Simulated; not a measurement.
# Bands of KMgF₃ along high-symmetry lines

KMgF₃ (space group Pm3̄m, No. 221), a = 3.986 Å. The plot shows bands computed with PBE (a plane-wave cutoff of 420 eV and 6 × 6 × 6 k-points). Dots are the computed points. Zero is the top of the valence band.

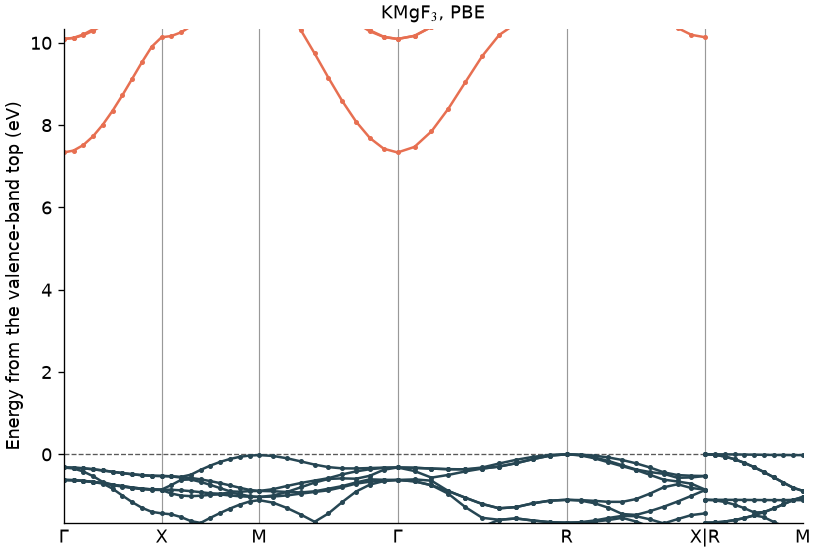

Along this path the valence-band top lies at R and the conduction-band bottom at Γ. The gap between them is 7.33 eV and indirect; the smallest vertical gap is 7.65 eV, at Γ. Gaps from PBE tend to fall short of measured ones, often by a third or more.

The run (SCF and bands, PBE, KMgF3, 5 atoms, k-mesh 6×6×6, cutoff 420 eV) took 9.2 s on 1 × NVIDIA H100 80GB HBM3 (shared by up to 6 runs) with 2 threads of AMD EPYC 7R13 (Zen 3), shared host.
